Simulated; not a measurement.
# B₂H (doublet): PBE, r2SCAN, B97M-V, PBE0, B3LYP over vertical spin and charge gaps and displaced geometries, cc-pVDZ, part 2 of 3

Gaussian basis; cc-pVDZ, all electrons in the functionals.

## Step 15: B97M-V, charge 0, quartet

The input, in.yaml:

```yaml
crystal:
  periodic: [false, false, false]
  atoms:
    - {symbol: B, position_ang: [0.000000, 0.000000, 0.115089]}
    - {symbol: B, position_ang: [0.000000, 0.000000, -1.407623]}
    - {symbol: H, position_ang: [0.000000, 0.000000, 1.292533]}
basis:
  gaussian: {orbitals: cc-pVDZ}
magnetization: {spin_polarized: true, initial_magnetization: 3}
hamiltonian: {xc: {name: B97M-V}}
```

The run is started by

```console
dft run in.yaml --threads 1 --pin off --events-out ev --progress --plain --max-ram 2393MiB
```

What it wrote (excerpt; [...] marks lines left out):

```text
Functional definition: B97M-V
  name "B97M-V"
  cite "Mardirossian & Head-Gordon, J. Chem. Phys. 142, 074111 (2015) doi:10.1063/1.4907719"
  cite "Becke, J. Chem. Phys. 107, 8554 (1997) doi:10.1063/1.475007"
  cite "Vydrov & Van Voorhis, J. Chem. Phys. 133, 244103 (2010) doi:10.1063/1.3521275"
  # Of w^i u^j: cxij and so on, Table III.
[...]
  gx(w, u) = cx00 + cx01*u + cx02*u^2 + (cx10 + cx11*u)*w
[...]
  gos(w, u) = cos00 + cos01*u + cos03*u^3 + cos10*w + cos32*w^3*u^2
[...]
      + integral(e_c_pw_mod_opposite_spin*gos(b97_w_opposite, b97_u_opposite)) + vv10(b, c)
366 factors; their error is unknown
[...]
mean field -1363.82812871 eV, -50.1197592941 hartree, gradient 1.6e-5 eV, S^2 3.754702; 0 other end points of the search recorded, 0 dependent functions left out
reference -1363.82817066 eV, -50.1197608358 hartree; 7, 4 occupied and 26, 29 virtual orbitals, 366 factors
Total energy: -1363.82817066 eV, -50.1197608358 hartree
```

Run time: 1.4 s. Hardware: 1 thread of Arm Neoverse V2, shared host.

From the report: ⟨S²⟩ of the determinant 3.755 (pure quartet: 3.75).

From charge 0, doublet: -0.738 eV.

## Step 16: B97M-V, displaced geometry v1

The input, in.yaml:

```yaml
crystal:
  periodic: [false, false, false]
  atoms:
    - {symbol: B, position_ang: [-0.015433, -0.009008, 0.136729]}
    - {symbol: B, position_ang: [-0.016266, -0.025151, -1.397136]}
    - {symbol: H, position_ang: [0.031698, 0.034159, 1.260407]}
basis:
  gaussian: {orbitals: cc-pVDZ}
magnetization: {spin_polarized: true, initial_magnetization: 1}
hamiltonian: {xc: {name: B97M-V}}
```

Same command.

What it wrote (excerpt; [...] marks lines left out):

```text
Functional definition: B97M-V
  name "B97M-V"
  cite "Mardirossian & Head-Gordon, J. Chem. Phys. 142, 074111 (2015) doi:10.1063/1.4907719"
  cite "Becke, J. Chem. Phys. 107, 8554 (1997) doi:10.1063/1.475007"
  cite "Vydrov & Van Voorhis, J. Chem. Phys. 133, 244103 (2010) doi:10.1063/1.3521275"
  # Of w^i u^j: cxij and so on, Table III.
[...]
  gx(w, u) = cx00 + cx01*u + cx02*u^2 + (cx10 + cx11*u)*w
[...]
  gos(w, u) = cos00 + cos01*u + cos03*u^3 + cos10*w + cos32*w^3*u^2
[...]
      + integral(e_c_pw_mod_opposite_spin*gos(b97_w_opposite, b97_u_opposite)) + vv10(b, c)
366 factors; their error is unknown
[...]
mean field -1363.04787432 eV, -50.0910854743 hartree, gradient 8.6e-6 eV, S^2 1.750998; 14 other end points of the search recorded, 0 dependent functions left out
reference -1363.04791374 eV, -50.0910869229 hartree; 6, 5 occupied and 27, 28 virtual orbitals, 366 factors
Total energy: -1363.04791374 eV, -50.0910869229 hartree
```

It took 25 s on 1 thread of Arm Neoverse V2, shared host.

From the report: ⟨S²⟩ of the determinant 1.751 (pure doublet: 0.75). The determinant is far from a pure spin state, so its energy mixes those of several spin states (harmless only where they are near-degenerate, as at dissociation).

From charge 0, doublet: +0.042 eV.

## Step 17: B97M-V, displaced geometry v2

The input, in.yaml:

```yaml
crystal:
  periodic: [false, false, false]
  atoms:
    - {symbol: B, position_ang: [0.084376, 0.005225, 0.110087]}
    - {symbol: B, position_ang: [-0.080498, 0.013599, -1.401031]}
    - {symbol: H, position_ang: [-0.003878, -0.018825, 1.290944]}
basis:
  gaussian: {orbitals: cc-pVDZ}
magnetization: {spin_polarized: true, initial_magnetization: 1}
hamiltonian: {xc: {name: B97M-V}}
```

The command is unchanged.

What it wrote (excerpt; [...] marks lines left out):

```text
Functional definition: B97M-V
  name "B97M-V"
  cite "Mardirossian & Head-Gordon, J. Chem. Phys. 142, 074111 (2015) doi:10.1063/1.4907719"
  cite "Becke, J. Chem. Phys. 107, 8554 (1997) doi:10.1063/1.475007"
  cite "Vydrov & Van Voorhis, J. Chem. Phys. 133, 244103 (2010) doi:10.1063/1.3521275"
  # Of w^i u^j: cxij and so on, Table III.
[...]
  gx(w, u) = cx00 + cx01*u + cx02*u^2 + (cx10 + cx11*u)*w
[...]
  gos(w, u) = cos00 + cos01*u + cos03*u^3 + cos10*w + cos32*w^3*u^2
[...]
      + integral(e_c_pw_mod_opposite_spin*gos(b97_w_opposite, b97_u_opposite)) + vv10(b, c)
366 factors; their error is unknown
[...]
mean field -1363.08959769 eV, -50.0926187797 hartree, gradient 6.2e-6 eV, S^2 1.727604; 14 other end points of the search recorded, 0 dependent functions left out
reference -1363.08963710 eV, -50.0926202282 hartree; 6, 5 occupied and 27, 28 virtual orbitals, 366 factors
Total energy: -1363.08963710 eV, -50.0926202282 hartree
```

Run time: 16 s. Hardware: 1 thread of Arm Neoverse V2, shared host.

From the report: ⟨S²⟩ of the determinant 1.728 (pure doublet: 0.75). The determinant is far from a pure spin state, so its energy mixes those of several spin states (harmless only where they are near-degenerate, as at dissociation).

From charge 0, doublet: 0.000 eV.

## Step 18: PBE0, charge 0, doublet

The input, in.yaml:

```yaml
crystal:
  periodic: [false, false, false]
  atoms:
    - {symbol: B, position_ang: [0.000000, 0.000000, 0.115089]}
    - {symbol: B, position_ang: [0.000000, 0.000000, -1.407623]}
    - {symbol: H, position_ang: [0.000000, 0.000000, 1.292533]}
basis:
  gaussian: {orbitals: cc-pVDZ}
magnetization: {spin_polarized: true, initial_magnetization: 1}
hamiltonian: {xc: {name: PBE0}}
output: {orbitals: {seedname: orbitals}}
```

Same command.

What it wrote (excerpt; [...] marks lines left out):

```text
Functional definition: PBE0
  name "PBE0"
  cite "Adamo & Barone, J. Chem. Phys. 110, 6158 (1999) doi:10.1063/1.478522"
  cite "Perdew, Burke & Ernzerhof, Phys. Rev. Lett. 77, 3865 (1996) doi:10.1103/PhysRevLett.77.3865"
  parent pbe
[...]
308 factors; integrals over basis functions are off by at most 1.3e-3 eV
[...]
mean field -1360.58404133 eV, -50.0005412818 hartree, gradient 2.2e-6 eV, S^2 1.755354; 8 other end points of the search recorded, 0 dependent functions left out
reference -1360.58406034 eV, -50.0005419806 hartree; 6, 5 occupied and 27, 28 virtual orbitals, 308 factors
Total energy: -1360.58406034 eV, -50.0005419806 hartree
```

It took 2 s on 1 thread of Arm Neoverse V2, shared host.

From the report: ⟨S²⟩ of the determinant 1.755 (pure doublet: 0.75). The determinant is far from a pure spin state, so its energy mixes those of several spin states (harmless only where they are near-degenerate, as at dissociation).

## Step 19: PBE0, charge 0, quartet

in.yaml, as its differences from that of step 18:

```diff
@@ -8,4 +8,4 @@
   gaussian: {orbitals: cc-pVDZ}
-magnetization: {spin_polarized: true, initial_magnetization: 1}
+magnetization: {spin_polarized: true, initial_magnetization: 3}
 hamiltonian: {xc: {name: PBE0}}
-output: {orbitals: {seedname: orbitals}}
+output: {forces: true, orbitals: {seedname: orbitals}}
```

Same command.

What it wrote:

```text
Functional definition: PBE0
  name "PBE0"
  cite "Adamo & Barone, J. Chem. Phys. 110, 6158 (1999) doi:10.1063/1.478522"
  cite "Perdew, Burke & Ernzerhof, Phys. Rev. Lett. 77, 3865 (1996) doi:10.1103/PhysRevLett.77.3865"
  parent pbe
  parameter a = 0.25
  parameter kappa = 0.804
  parameter beta = 0.06672455060314922
  exchange = (1 - a)*pbe_x(kappa = kappa, mu = beta*pi^2/3) + a*exact_x
  correlation = pbe_c(beta = beta)
308 factors; integrals over basis functions are off by at most 1.3e-3 eV
mean field evaluation 1: about -1360.3473 eV, gradient 9.6e0 eV
mean field evaluation 2: about -1360.5001 eV, gradient 9.0e0 eV
mean field evaluation 4: about -1361.1825 eV, gradient 4.1e-1 eV
mean field evaluation 8: about -1361.1833 eV, gradient 4.5e-3 eV
mean field -1361.18328933 eV, -50.0225632398 hartree, gradient 2.6e-5 eV, S^2 3.752630; 0 other end points of the search recorded, 0 dependent functions left out
the calculation of the forces begins
reference -1361.18331032 eV, -50.0225640110 hartree; 7, 4 occupied and 26, 29 virtual orbitals, 308 factors
Total energy: -1361.18331032 eV, -50.0225640110 hartree
Atom 0 at     0.000000     0.000000     0.115089 Å, force    -0.000000     0.000000     0.030157 eV/Å
Atom 1 at     0.000000     0.000000    -1.407623 Å, force     0.000000    -0.000000    -0.367390 eV/Å
Atom 2 at     0.000000     0.000000     1.292533 Å, force     0.000000    -0.000000     0.337233 eV/Å
Dipole moment:    -0.000000     0.000000     0.108313 e Å
```

Run time: 0.48 s. Hardware: 1 thread of Arm Neoverse V2, shared host.

From the report: ⟨S²⟩ of the determinant 3.753 (pure quartet: 3.75).

From charge 0, doublet: -0.599 eV.

## Step 20: PBE0, charge 1, singlet

in.yaml, as its differences from that of step 19:

```diff
@@ -8,4 +8,5 @@
   gaussian: {orbitals: cc-pVDZ}
-magnetization: {spin_polarized: true, initial_magnetization: 3}
+total_charge: 1
+magnetization: {spin_polarized: true, initial_magnetization: 0}
 hamiltonian: {xc: {name: PBE0}}
-output: {forces: true, orbitals: {seedname: orbitals}}
+output: {orbitals: {seedname: orbitals}}
```

Launched as before.

What it wrote (excerpt; [...] marks lines left out):

```text
Functional definition: PBE0
  name "PBE0"
  cite "Adamo & Barone, J. Chem. Phys. 110, 6158 (1999) doi:10.1063/1.478522"
  cite "Perdew, Burke & Ernzerhof, Phys. Rev. Lett. 77, 3865 (1996) doi:10.1103/PhysRevLett.77.3865"
  parent pbe
[...]
366 factors; their error is unknown
[...]
mean field -1351.09176164 eV, -49.6517064373 hartree, gradient 2.1e-6 eV, S^2 1.003564; 6 other end points of the search recorded, 0 dependent functions left out
reference -1351.09178415 eV, -49.6517072644 hartree; 5, 5 occupied and 28, 28 virtual orbitals, 366 factors
Total energy: -1351.09178415 eV, -49.6517072644 hartree
```

It took 1.9 s on 1 thread of Arm Neoverse V2, shared host.

From the report: ⟨S²⟩ of the determinant 1.004 (pure singlet: 0.00). The determinant is far from a pure spin state, so its energy mixes those of several spin states (harmless only where they are near-degenerate, as at dissociation).

From charge 0, doublet: +9.492 eV.

## Step 21: PBE0, charge 1, triplet

in.yaml, as its differences from that of step 20:

```diff
@@ -9,4 +9,4 @@
 total_charge: 1
-magnetization: {spin_polarized: true, initial_magnetization: 0}
+magnetization: {spin_polarized: true, initial_magnetization: 2}
 hamiltonian: {xc: {name: PBE0}}
-output: {orbitals: {seedname: orbitals}}
+output: {forces: true, orbitals: {seedname: orbitals}}
```

The command is unchanged.

What it wrote:

```text
Functional definition: PBE0
  name "PBE0"
  cite "Adamo & Barone, J. Chem. Phys. 110, 6158 (1999) doi:10.1063/1.478522"
  cite "Perdew, Burke & Ernzerhof, Phys. Rev. Lett. 77, 3865 (1996) doi:10.1103/PhysRevLett.77.3865"
  parent pbe
  parameter a = 0.25
  parameter kappa = 0.804
  parameter beta = 0.06672455060314922
  exchange = (1 - a)*pbe_x(kappa = kappa, mu = beta*pi^2/3) + a*exact_x
  correlation = pbe_c(beta = beta)
308 factors; integrals over basis functions are off by at most 1.3e-3 eV
mean field evaluation 1: about -1346.4895 eV, gradient 2.0e1 eV
mean field evaluation 2: about -1332.6425 eV, gradient 4.4e1 eV
mean field evaluation 4: about -1350.2278 eV, gradient 1.4e0 eV
mean field evaluation 8: about -1350.2551 eV, gradient 4.4e-2 eV
mean field evaluation 16: about -1350.2552 eV, gradient 1.1e-5 eV
mean field evaluation 32: about -1350.2552 eV, gradient 1.6e-4 eV
mean field -1351.49088301 eV, -49.6663738772 hartree, gradient 9.1e-6 eV, S^2 2.001839; 4 other end points of the search recorded, 0 dependent functions left out
the calculation of the forces begins
reference -1351.49090663 eV, -49.6663747450 hartree; 6, 4 occupied and 27, 29 virtual orbitals, 308 factors
Total energy: -1351.49090663 eV, -49.6663747450 hartree
Atom 0 at     0.000000     0.000000     0.115089 Å, force    -0.000000    -0.000000     3.476903 eV/Å
Atom 1 at     0.000000     0.000000    -1.407623 Å, force     0.000000     0.000000    -3.721935 eV/Å
Atom 2 at     0.000000     0.000000     1.292533 Å, force     0.000000     0.000000     0.245032 eV/Å
Dipole moment:    -0.000000    -0.000000    -0.009963 e Å
```

It took 1.2 s on 1 thread of Arm Neoverse V2, shared host.

From the report: ⟨S²⟩ of the determinant 2.002 (pure triplet: 2.00).

From charge 0, doublet: +9.093 eV.

## Step 22: PBE0, displaced geometry v1

The input, in.yaml:

```yaml
crystal:
  periodic: [false, false, false]
  atoms:
    - {symbol: B, position_ang: [-0.015433, -0.009008, 0.136729]}
    - {symbol: B, position_ang: [-0.016266, -0.025151, -1.397136]}
    - {symbol: H, position_ang: [0.031698, 0.034159, 1.260407]}
basis:
  gaussian: {orbitals: cc-pVDZ}
magnetization: {spin_polarized: true, initial_magnetization: 1}
hamiltonian: {xc: {name: PBE0}}
output: {orbitals: {seedname: orbitals}}
```

Same command.

What it wrote (excerpt; [...] marks lines left out):

```text
Functional definition: PBE0
  name "PBE0"
  cite "Adamo & Barone, J. Chem. Phys. 110, 6158 (1999) doi:10.1063/1.478522"
  cite "Perdew, Burke & Ernzerhof, Phys. Rev. Lett. 77, 3865 (1996) doi:10.1103/PhysRevLett.77.3865"
  parent pbe
[...]
308 factors; integrals over basis functions are off by at most 1.3e-3 eV
[...]
mean field -1360.52894117 eV, -49.9985163884 hartree, gradient 6.6e-6 eV, S^2 1.754608; 10 other end points of the search recorded, 0 dependent functions left out
reference -1360.52896022 eV, -49.9985170886 hartree; 6, 5 occupied and 27, 28 virtual orbitals, 308 factors
Total energy: -1360.52896022 eV, -49.9985170886 hartree
```

Wall time 4.2 s (1 thread of Arm Neoverse V2, shared host).

From the report: ⟨S²⟩ of the determinant 1.755 (pure doublet: 0.75). The determinant is far from a pure spin state, so its energy mixes those of several spin states (harmless only where they are near-degenerate, as at dissociation).

From charge 0, doublet: +0.055 eV.

## Step 23: PBE0, displaced geometry v2

The input, in.yaml:

```yaml
crystal:
  periodic: [false, false, false]
  atoms:
    - {symbol: B, position_ang: [0.084376, 0.005225, 0.110087]}
    - {symbol: B, position_ang: [-0.080498, 0.013599, -1.401031]}
    - {symbol: H, position_ang: [-0.003878, -0.018825, 1.290944]}
basis:
  gaussian: {orbitals: cc-pVDZ}
magnetization: {spin_polarized: true, initial_magnetization: 1}
hamiltonian: {xc: {name: PBE0}}
output: {forces: true, orbitals: {seedname: orbitals}}
```

The command is unchanged.

What it wrote:

```text
Functional definition: PBE0
  name "PBE0"
  cite "Adamo & Barone, J. Chem. Phys. 110, 6158 (1999) doi:10.1063/1.478522"
  cite "Perdew, Burke & Ernzerhof, Phys. Rev. Lett. 77, 3865 (1996) doi:10.1103/PhysRevLett.77.3865"
  parent pbe
  parameter a = 0.25
  parameter kappa = 0.804
  parameter beta = 0.06672455060314922
  exchange = (1 - a)*pbe_x(kappa = kappa, mu = beta*pi^2/3) + a*exact_x
  correlation = pbe_c(beta = beta)
308 factors; integrals over basis functions are off by at most 1.3e-3 eV
mean field evaluation 1: about -1358.9011 eV, gradient 8.4e0 eV
mean field evaluation 2: about -1359.0486 eV, gradient 8.6e0 eV
mean field evaluation 4: about -1360.2045 eV, gradient 2.1e0 eV
mean field evaluation 8: about -1360.5597 eV, gradient 2.2e-1 eV
mean field evaluation 16: about -1360.5741 eV, gradient 6.0e-3 eV
mean field evaluation 32: about -1360.5359 eV, gradient 1.9e0 eV
mean field evaluation 64: about -1360.5077 eV, gradient 1.3e-3 eV
mean field evaluation 96: about -1360.5586 eV, gradient 6.7e-1 eV
mean field -1360.57405304 eV, -50.0001742189 hartree, gradient 5.3e-6 eV, S^2 1.747220; 10 other end points of the search recorded, 0 dependent functions left out
the calculation of the forces begins
reference -1360.57407257 eV, -50.0001749368 hartree; 6, 5 occupied and 27, 28 virtual orbitals, 308 factors
Total energy: -1360.57407257 eV, -50.0001749368 hartree
Atom 0 at     0.084376     0.005225     0.110087 Å, force    -0.086860    -0.014822     0.545196 eV/Å
Atom 1 at    -0.080498     0.013599    -1.401031 Å, force     0.000532     0.009966    -0.692014 eV/Å
Atom 2 at    -0.003878    -0.018825     1.290944 Å, force     0.086328     0.004856     0.146818 eV/Å
Dipole moment:     0.023727     0.000643     0.088605 e Å
```

Wall time 2.9 s (1 thread of Arm Neoverse V2, shared host).

From the report: ⟨S²⟩ of the determinant 1.747 (pure doublet: 0.75). The determinant is far from a pure spin state, so its energy mixes those of several spin states (harmless only where they are near-degenerate, as at dissociation).

From charge 0, doublet: +0.010 eV.

The fields below are evaluated on a grid from the run's orbitals.

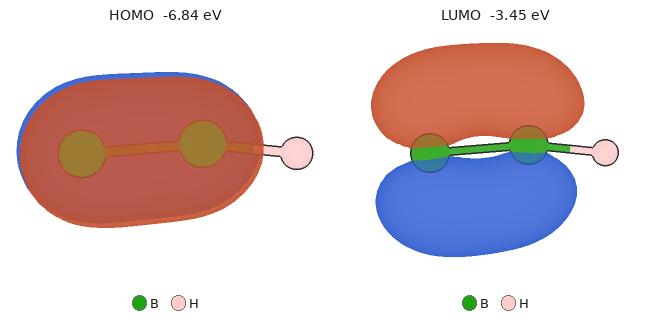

PBE0/cc-pVDZ orbitals (alpha spin) near the gap, drawn at the value that encloses 70 % of each; the two colours are the two signs.

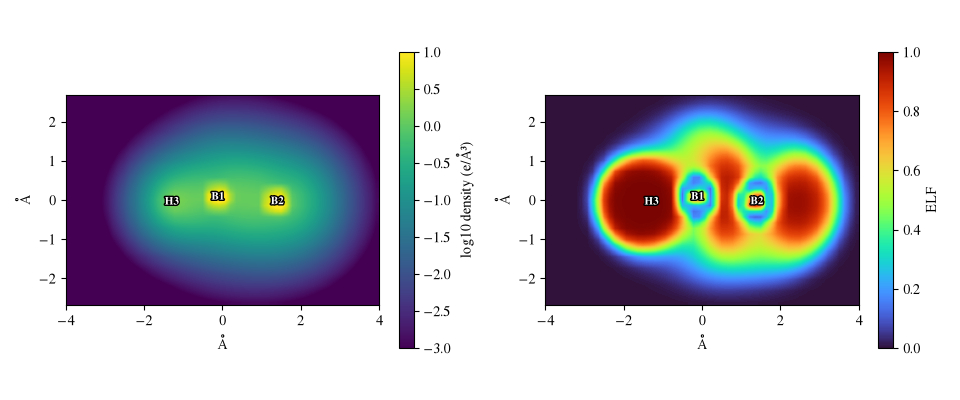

Density (left) and ELF (right) in a plane through or near 3 of the atoms.

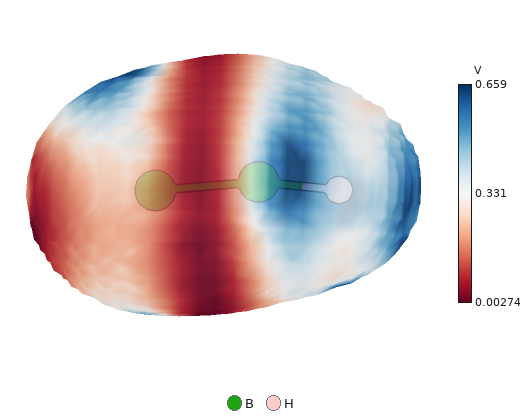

The potential that a unit positive charge feels on the 0.002 e/bohr³ surface, from 0.00 V near B2 to 0.66 V near H3.

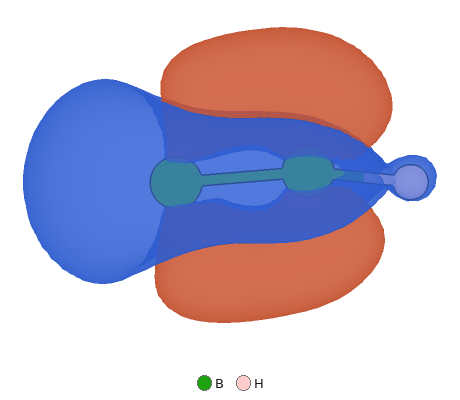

Spin density at ±0.02 e/Å³ (alpha excess blue, beta excess red).

## Step 24: B3LYP, charge 0, doublet

The input, in.yaml:

```yaml
crystal:
  periodic: [false, false, false]
  atoms:
    - {symbol: B, position_ang: [0.000000, 0.000000, 0.115089]}
    - {symbol: B, position_ang: [0.000000, 0.000000, -1.407623]}
    - {symbol: H, position_ang: [0.000000, 0.000000, 1.292533]}
basis:
  gaussian: {orbitals: cc-pVDZ}
magnetization: {spin_polarized: true, initial_magnetization: 1}
hamiltonian: {xc: {name: B3LYP}}
```

Launched as before.

What it wrote (excerpt; [...] marks lines left out):

```text
Functional definition: B3LYP
  name "B3LYP"
  cite "Stephens, Devlin, Chabalowski & Frisch, J. Phys. Chem. 98, 11623 (1994) doi:10.1021/j100096a001"
  cite "Becke, Phys. Rev. A 38, 3098 (1988) doi:10.1103/PhysRevA.38.3098"
  cite "Lee, Yang & Parr, Phys. Rev. B 37, 785 (1988) doi:10.1103/PhysRevB.37.785"
  cite "Vosko, Wilk & Nusair, Can. J. Phys. 58, 1200 (1980) doi:10.1139/p80-159"
[...]
308 factors; integrals over basis functions are off by at most 1.3e-3 eV
[...]
mean field -1362.80025263 eV, -50.0819855451 hartree, gradient 1.1e-5 eV, S^2 1.754012; 9 other end points of the search recorded, 0 dependent functions left out
reference -1362.80041735 eV, -50.0819915984 hartree; 6, 5 occupied and 27, 28 virtual orbitals, 308 factors
Total energy: -1362.80041735 eV, -50.0819915984 hartree
```

It took 2.2 s on 1 thread of Arm Neoverse V2, shared host.

From the report: ⟨S²⟩ of the determinant 1.754 (pure doublet: 0.75). The determinant is far from a pure spin state, so its energy mixes those of several spin states (harmless only where they are near-degenerate, as at dissociation).

## Step 25: B3LYP, charge 0, quartet

in.yaml, as its differences from that of step 24:

```diff
@@ -8,3 +8,3 @@
   gaussian: {orbitals: cc-pVDZ}
-magnetization: {spin_polarized: true, initial_magnetization: 1}
+magnetization: {spin_polarized: true, initial_magnetization: 3}
 hamiltonian: {xc: {name: B3LYP}}
```

The command is unchanged.

What it wrote (excerpt; [...] marks lines left out):

```text
Functional definition: B3LYP
  name "B3LYP"
  cite "Stephens, Devlin, Chabalowski & Frisch, J. Phys. Chem. 98, 11623 (1994) doi:10.1021/j100096a001"
  cite "Becke, Phys. Rev. A 38, 3098 (1988) doi:10.1103/PhysRevA.38.3098"
  cite "Lee, Yang & Parr, Phys. Rev. B 37, 785 (1988) doi:10.1103/PhysRevB.37.785"
  cite "Vosko, Wilk & Nusair, Can. J. Phys. 58, 1200 (1980) doi:10.1139/p80-159"
[...]
308 factors; integrals over basis functions are off by at most 1.3e-3 eV
[...]
mean field -1363.27385363 eV, -50.0993900606 hartree, gradient 1.3e-5 eV, S^2 3.751959; 0 other end points of the search recorded, 0 dependent functions left out
reference -1363.27402195 eV, -50.0993962463 hartree; 7, 4 occupied and 26, 29 virtual orbitals, 308 factors
Total energy: -1363.27402195 eV, -50.0993962463 hartree
```

It took 0.39 s on 1 thread of Arm Neoverse V2, shared host.

From the report: ⟨S²⟩ of the determinant 3.752 (pure quartet: 3.75).

From charge 0, doublet: -0.474 eV.

## Step 26: B3LYP, charge 1, singlet

in.yaml, as its differences from that of step 25:

```diff
@@ -8,3 +8,4 @@
   gaussian: {orbitals: cc-pVDZ}
-magnetization: {spin_polarized: true, initial_magnetization: 3}
+total_charge: 1
+magnetization: {spin_polarized: true, initial_magnetization: 0}
 hamiltonian: {xc: {name: B3LYP}}
```

The command is unchanged.

What it wrote (excerpt; [...] marks lines left out):

```text
Functional definition: B3LYP
  name "B3LYP"
  cite "Stephens, Devlin, Chabalowski & Frisch, J. Phys. Chem. 98, 11623 (1994) doi:10.1021/j100096a001"
  cite "Becke, Phys. Rev. A 38, 3098 (1988) doi:10.1103/PhysRevA.38.3098"
  cite "Lee, Yang & Parr, Phys. Rev. B 37, 785 (1988) doi:10.1103/PhysRevB.37.785"
  cite "Vosko, Wilk & Nusair, Can. J. Phys. 58, 1200 (1980) doi:10.1139/p80-159"
[...]
366 factors; their error is unknown
[...]
mean field -1353.38371586 eV, -49.7359342015 hartree, gradient 4.9e-6 eV, S^2 1.002639; 7 other end points of the search recorded, 0 dependent functions left out
reference -1353.38390125 eV, -49.7359410143 hartree; 5, 5 occupied and 28, 28 virtual orbitals, 366 factors
Total energy: -1353.38390125 eV, -49.7359410143 hartree
```

It took 2 s on 1 thread of Arm Neoverse V2, shared host.

From the report: ⟨S²⟩ of the determinant 1.003 (pure singlet: 0.00). The determinant is far from a pure spin state, so its energy mixes those of several spin states (harmless only where they are near-degenerate, as at dissociation).

From charge 0, doublet: +9.417 eV.

(Continued in part 3 of 3.)
